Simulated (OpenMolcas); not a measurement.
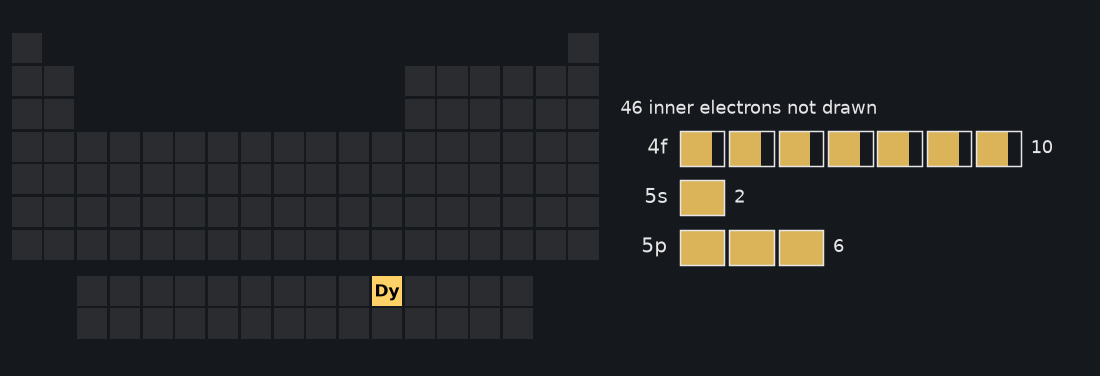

Left, the place of dysprosium in the periodic table; right, the outer shells of the leading configuration of the lowest level: a box for each of the 2l + 1 orbitals, shaded by the share of the shell that is filled, with the electron count at the right.

## Dy²⁺: multiconfigurational calculation (part 1 of 2)

Dy²⁺, among 7 point charges of −0.5 e at 2.55 Å, pentagonal bipyramid (D5h), axial distortion 1.07, whose field is part of the energies. Computed at this level: state-averaged CASSCF, active space 10 electrons in the shell 4f, basis ANO-RCC-VDZP, DKH2 scalar Hamiltonian, spin-orbit coupling by RASSI with atomic mean-field integrals (OpenMolcas).

## Input
```
&GATEWAY
Coord
1

Dy 0.0 0.0 0.0
Basis=ANO-RCC-VDZP
Group=NoSym
NoMove
AngMom=0.0 0.0 0.0
AMFI
XField
7 Angstrom 0
2.550000 0.000000 0.000000 -0.500000
0.787993 2.425194 0.000000 -0.500000
-2.062993 1.498852 0.000000 -0.500000
-2.062993 -1.498852 0.000000 -0.500000
0.787993 -2.425194 0.000000 -0.500000
0.000000 0.000000 2.728500 -0.500000
0.000000 0.000000 -2.728500 -0.500000
&SEWARD
&RASSCF
FileOrb=start.orb
Symmetry=1
Spin=5
nActEl=10 0 0
Inactive=27
Ras2=7
CIRoot=35 35 1
SDav=35
CIMx=300
Iter=120 100
PrWF=0.3
OrbListing=Nothing
MaxOrb=0
>>> COPY $Project.JobIph JOB001
&RASSCF
FileOrb=start.orb
Symmetry=1
Spin=3
nActEl=10 0 0
Inactive=27
Ras2=7
CIRoot=162 162 1
SDav=210
CIMx=300
Iter=120 100
PrWF=0.3
OrbListing=Nothing
MaxOrb=0
CIOnly
>>> COPY $Project.JobIph JOB002
&RASSCF
FileOrb=start.orb
Symmetry=1
Spin=1
nActEl=10 0 0
Inactive=27
Ras2=7
CIRoot=162 162 1
SDav=196
CIMx=300
Iter=120 100
PrWF=0.3
OrbListing=Nothing
MaxOrb=0
CIOnly
>>> COPY $Project.JobIph JOB003
&RASSI
NrOfJobIphs=3 33 106 31
1 2 3 4 5 6 7 8 9 10 11 12 13 14 15 16 17 18 19 20 21 22 23 24 25 26 27
28 29 30 31 32 33
1 2 3 4 5 6 7 8 9 10 11 12 13 14 15 16 17 18 19 20 21 22 23 24 25 26 27
28 29 30 31 32 33 34 35 36 37 38 39 40 41 42 43 44 45 46 47 48 49 50 51
52 53 54 55 56 57 58 59 60 61 62 63 64 65 66 67 68 69 70 71 72 73 74 75
76 77 78 79 80 81 82 83 84 85 86 87 88 89 90 91 92 93 94 95 96 97 98 99
100 101 102 103 104 105 106
1 2 3 4 5 6 7 8 9 10 11 12 13 14 15 16 17 18 19 20 21 22 23 24 25 26 27
28 29 30 31
IphNames
JOB001
JOB002
JOB003
EJob
SpinOrbit
DIPRint=1.0
SOCoupling=1000.0
Subsets=2
Property=9
'ANGMOM' 1 'ANGMOM' 2 'ANGMOM' 3 'MLTPL  1' 1 'MLTPL  1' 2 'MLTPL  1' 3
'AMFI' 1 'AMFI' 2 'AMFI' 3
SOProperty=3
'ANGMOM' 1 'ANGMOM' 2 'ANGMOM' 3
```

The file start.orb holds starting orbitals from an earlier step. A driver script formed the levels outside the program, from RASSI's spin-orbit matrix and the active-space energies, averaged over the components of each term or state.

Hardware: 1 CPU thread, shared host.

Launched with:
```bash
OMP_NUM_THREADS=1 MOLCAS_MEM=2252 MOLCAS_PROJECT=a pymolcas a.inp > a.log  # once for each step of the input, in one work folder
```

## Log (extracts)
```
--- SEWARD ---
Basis set label: DY.ANO-RCC...7S6P4D2F1G.

      Electronic valence basis set:
      ------------------
      Associated Effective Charge  66.000000 au
      Associated Actual Charge     66.000000 au
      Nuclear Model: Point charge

      Shell  nPrim  nBasis  Cartesian Spherical Contaminant
         s      25       7        X
         p      22       6        X
         d      15       4                 X
         f      11       2                 X
         g       4       1                 X
                  Relativistic Douglas-Kroll-Hess integrals:
                    - DKH order of Hamiltonian: 2
                    - DKH order of Properties : 0
                  Atomic mean-field integrals
--- RASSCF ---
Wave function specifications:
      -----------------------------

      Number of closed shell electrons          54
      Number of electrons in active shells      10
      Max number of holes in RAS1 space          0
      Max nr of electrons in RAS3 space          0
      Number of inactive orbitals               27
      Number of active orbitals                  7
      Number of secondary orbitals              34
      Spin quantum number                      2.0
      State symmetry                             1
Orbital specifications:
      -----------------------

      Symmetry species                           1
                                                 a
      Frozen orbitals                            0
      Inactive orbitals                         27
      Active orbitals                            7
      RAS1 orbitals                              0
      RAS2 orbitals                              7
      RAS3 orbitals                              0
      Secondary orbitals                        34
      Deleted orbitals                           0
      Number of basis functions                 68
      Number of CSFs                            35
      Number of root(s) required                35
      Iter CI   SX   CI       RASSCF       Energy    max ROT     max BLB   max BLB  Level Ln srch  Step   QN
          iter iter root      energy       change     param      element    value   shift minimum  type update
 Nr of preliminary CI iterations:   1
      Total energies have been shifted. Add               -12000.00 au
        1   1    9    0  -147.10781947    0.00E+00  -2.66E-02   33  58 1 -1.11E-01*  0.37   0.00    SX    NO
        2   1    8    0  -147.11013379   -2.31E-03* -2.65E-02   28  53 1  1.07E-01*  0.19   0.00    SX    NO
        3   1    9    0  -147.10681536    3.32E-03* -2.90E-02   33  58 1 -1.21E-01*  0.39   0.00    SX    NO
        4   1    8    0  -147.10589722    9.18E-04* -3.11E-02   31  56 1  1.25E-01*  0.18   0.00    SX    NO
        5   1    9    0  -147.10114092    4.76E-03*  1.08E-02   33  58 1 -1.40E-01*  0.41   0.47    LS   YES
        6   1    8    0  -147.12087789   -1.97E-02* -1.11E-02   33  58 1 -4.86E-02*  0.33   1.52    SX   YES
        7   1    8    0  -147.12117574   -2.98E-04*  1.06E-02   31  56 1  4.58E-02*  0.25   0.52    SX   YES
        8   1    8    0  -147.12123844   -6.27E-05*  1.03E-02   33  58 1 -4.50E-02*  0.33   0.50    SX   YES
        9   1    8    0  -147.12144568   -2.07E-04*  1.01E-02   33  58 1  4.31E-02*  0.25   0.51    SX   YES
       10   1    8    0  -147.12147464   -2.90E-05*  9.82E-03   33  58 1 -4.26E-02*  0.32   0.50    SX   YES
       11   1    8    0  -147.12163158   -1.57E-04*  9.62E-03   33  58 1  4.11E-02*  0.25   0.51    SX   YES
       12   1    8    0  -147.12164018   -8.61E-06* -9.45E-03   33  58 1 -4.09E-02*  0.32   0.50    SX   YES
       13   1    8    0  -147.12176477   -1.25E-04* -9.29E-03   33  58 1  3.97E-02*  0.25   0.51    SX   YES
       14   1    8    0  -147.12176035    4.42E-06*  6.52E-03   33  58 1 -3.96E-02*  0.32   0.50    SX   YES
       15   1    8    0  -147.12325145   -1.49E-03* -1.87E-03   31  56 1  1.59E-02*  0.27   0.71    QN   YES
       16   1    5    0  -147.12353654   -2.85E-04*  2.47E-05   33  58 1 -1.10E-04*  0.29   0.99    QN   YES
       17   1    5    0  -147.12353656   -2.31E-08*  2.04E-05   28  43 1 -1.80E-05   0.29   1.12    QN   YES
       18   1    4    0  -147.12353656   -1.58E-09   2.86E-05   28  43 1 -1.21E-05   0.29   1.67    QN   YES
      Convergence after 18 iterations
       19   1    4    0  -147.12353656   -8.79E-10   2.86E-05   27  39 1  7.00E-06   0.29   1.67    QN   YES
      Natural orbitals and occupation numbers for root  1
      sym 1:   1.276456   1.668032   1.162449   1.786126   1.162449   1.668032   1.276456
      Natural orbitals and occupation numbers for root  2
      sym 1:   1.035376   1.579513   1.385111   1.413155   1.586845   1.772165   1.227835
      Natural orbitals and occupation numbers for root  3
      sym 1:   1.586845   1.579513   1.227835   1.772165   1.035376   1.413155   1.385111
::    RASSCF root number  1 Total energy: -12147.19866982
::    RASSCF root number  2 Total energy: -12147.19862317
::    RASSCF root number  3 Total energy: -12147.19862317
::    RASSCF root number  4 Total energy: -12147.19849455
::    RASSCF root number  5 Total energy: -12147.19849455
::    RASSCF root number  6 Total energy: -12147.19831675
::    RASSCF root number  7 Total energy: -12147.19831675
::    RASSCF root number  8 Total energy: -12147.19814001
::    RASSCF root number  9 Total energy: -12147.19814001
::    RASSCF root number 10 Total energy: -12147.19803941
::    RASSCF root number 11 Total energy: -12147.19803941
::    RASSCF root number 12 Total energy: -12147.19802607
::    RASSCF root number 13 Total energy: -12147.19802593
::    RASSCF root number 14 Total energy: -12147.12415430
::    RASSCF root number 15 Total energy: -12147.12415430
::    RASSCF root number 16 Total energy: -12147.12354788
::    RASSCF root number 17 Total energy: -12147.12342407
::    RASSCF root number 18 Total energy: -12147.12342407
::    RASSCF root number 19 Total energy: -12147.12324306
::    RASSCF root number 20 Total energy: -12147.12324306
::    RASSCF root number 21 Total energy: -12147.12321191
::    RASSCF root number 22 Total energy: -12147.08110881
::    RASSCF root number 23 Total energy: -12147.08110881
::    RASSCF root number 24 Total energy: -12147.08092812
::    RASSCF root number 25 Total energy: -12147.08092812
::    RASSCF root number 26 Total energy: -12147.08067480
::    RASSCF root number 27 Total energy: -12147.08067480
::    RASSCF root number 28 Total energy: -12147.08064754
::    RASSCF root number 29 Total energy: -12147.08064754
::    RASSCF root number 30 Total energy: -12147.08052757
--- RASSCF ---
Wave function specifications:
      -----------------------------

      Number of closed shell electrons          54
      Number of electrons in active shells      10
      Max number of holes in RAS1 space          0
      Max nr of electrons in RAS3 space          0
      Number of inactive orbitals               27
      Number of active orbitals                  7
      Number of secondary orbitals              34
      Spin quantum number                      1.0
      State symmetry                             1
Orbital specifications:
      -----------------------

      Symmetry species                           1
                                                 a
      Frozen orbitals                            0
      Inactive orbitals                         27
      Active orbitals                            7
      RAS1 orbitals                              0
      RAS2 orbitals                              7
      RAS3 orbitals                              0
      Secondary orbitals                        34
      Deleted orbitals                           0
      Number of basis functions                 68
      Number of CSFs                           210
      Number of root(s) required               162
      Iter CI   SX   CI       RASSCF       Energy    max ROT     max BLB   max BLB  Level Ln srch  Step   QN
          iter iter root      energy       change     param      element    value   shift minimum  type update
 Nr of preliminary CI iterations:   1
        1   1    0    0-12147.02234596    0.00E+00   0.00E+00   30  55 1 -9.00E-03*  0.00   0.00    SX    NO
      Natural orbitals and occupation numbers for root  1
      sym 1:   1.396591   1.396591   1.467418   1.429620   1.467418   1.421158   1.421204
      Natural orbitals and occupation numbers for root  2
      sym 1:   1.396591   1.396591   1.467418   1.429620   1.467418   1.421204   1.421158
      Natural orbitals and occupation numbers for root  3
      sym 1:   1.404365   1.446189   1.404668   1.489620   1.404603   1.446189   1.404365
::    RASSCF root number  1 Total energy: -12147.10972801
::    RASSCF root number  2 Total energy: -12147.10972801
::    RASSCF root number  3 Total energy: -12147.10965346
::    RASSCF root number  4 Total energy: -12147.10965346
::    RASSCF root number  5 Total energy: -12147.10961507
::    RASSCF root number  6 Total energy: -12147.10961477
::    RASSCF root number  7 Total energy: -12147.10961305
::    RASSCF root number  8 Total energy: -12147.10961069
::    RASSCF root number  9 Total energy: -12147.10961069
::    RASSCF root number 10 Total energy: -12147.10960491
::    RASSCF root number 11 Total energy: -12147.10960491
::    RASSCF root number 12 Total energy: -12147.10960015
::    RASSCF root number 13 Total energy: -12147.10960015
::    RASSCF root number 14 Total energy: -12147.10959943
::    RASSCF root number 15 Total energy: -12147.10959943
::    RASSCF root number 16 Total energy: -12147.08524056
::    RASSCF root number 17 Total energy: -12147.08518836
::    RASSCF root number 18 Total energy: -12147.08518836
::    RASSCF root number 19 Total energy: -12147.08503598
::    RASSCF root number 20 Total energy: -12147.08503598
::    RASSCF root number 21 Total energy: -12147.08481265
::    RASSCF root number 22 Total energy: -12147.08481265
::    RASSCF root number 23 Total energy: -12147.08460549
::    RASSCF root number 24 Total energy: -12147.08460549
::    RASSCF root number 25 Total energy: -12147.08454271
::    RASSCF root number 26 Total energy: -12147.08454255
::    RASSCF root number 27 Total energy: -12147.07555052
::    RASSCF root number 28 Total energy: -12147.07552516
::    RASSCF root number 29 Total energy: -12147.07552516
::    RASSCF root number 30 Total energy: -12147.07544366
--- RASSCF ---
Wave function specifications:
      -----------------------------

      Number of closed shell electrons          54
      Number of electrons in active shells      10
      Max number of holes in RAS1 space          0
      Max nr of electrons in RAS3 space          0
      Number of inactive orbitals               27
      Number of active orbitals                  7
      Number of secondary orbitals              34
      Spin quantum number                      0.0
      State symmetry                             1
Orbital specifications:
      -----------------------

      Symmetry species                           1
                                                 a
      Frozen orbitals                            0
      Inactive orbitals                         27
      Active orbitals                            7
      RAS1 orbitals                              0
      RAS2 orbitals                              7
      RAS3 orbitals                              0
      Secondary orbitals                        34
      Deleted orbitals                           0
      Number of basis functions                 68
      Number of CSFs                           196
      Number of root(s) required               162
      Iter CI   SX   CI       RASSCF       Energy    max ROT     max BLB   max BLB  Level Ln srch  Step   QN
          iter iter root      energy       change     param      element    value   shift minimum  type update
 Nr of preliminary CI iterations:   1
        1   1    0    0-12146.94722043    0.00E+00   0.00E+00   30  55 1 -1.54E-02*  0.00   0.00    SX    NO
      Natural orbitals and occupation numbers for root  1
      sym 1:   1.218723   1.493933   1.355989   1.862726   1.218707   1.493933   1.355989
      Natural orbitals and occupation numbers for root  2
      sym 1:   1.218707   1.493933   1.355989   1.862726   1.218723   1.493933   1.355989
      Natural orbitals and occupation numbers for root  3
      sym 1:   1.318402   1.318402   1.817189   1.105754   1.817189   1.311525   1.311539
::    RASSCF root number  1 Total energy: -12147.05590531
::    RASSCF root number  2 Total energy: -12147.05590531
::    RASSCF root number  3 Total energy: -12147.05574445
::    RASSCF root number  4 Total energy: -12147.05574445
::    RASSCF root number  5 Total energy: -12147.05558346
::    RASSCF root number  6 Total energy: -12147.05558346
::    RASSCF root number  7 Total energy: -12147.05542617
::    RASSCF root number  8 Total energy: -12147.05542614
::    RASSCF root number  9 Total energy: -12147.05528156
::    RASSCF root number 10 Total energy: -12147.05528156
::    RASSCF root number 11 Total energy: -12147.05515921
::    RASSCF root number 12 Total energy: -12147.05515921
::    RASSCF root number 13 Total energy: -12147.05506680
::    RASSCF root number 14 Total energy: -12147.05506680
::    RASSCF root number 15 Total energy: -12147.05500950
::    RASSCF root number 16 Total energy: -12147.05500950
::    RASSCF root number 17 Total energy: -12147.05499011
::    RASSCF root number 18 Total energy: -12147.03931774
::    RASSCF root number 19 Total energy: -12147.03931774
::    RASSCF root number 20 Total energy: -12147.03905981
::    RASSCF root number 21 Total energy: -12147.03905981
::    RASSCF root number 22 Total energy: -12147.03902311
::    RASSCF root number 23 Total energy: -12147.02732777
::    RASSCF root number 24 Total energy: -12147.02716124
::    RASSCF root number 25 Total energy: -12147.02716124
::    RASSCF root number 26 Total energy: -12147.02673620
::    RASSCF root number 27 Total energy: -12147.02673620
::    RASSCF root number 28 Total energy: -12147.02630790
::    RASSCF root number 29 Total energy: -12147.02630790
::    RASSCF root number 30 Total energy: -12147.02628841
```

(Continued in part 2.) Outcome of the run: converged.

Run time: the OpenMolcas run behind this took 1.7 min of wall time on one thread (processor not recorded).
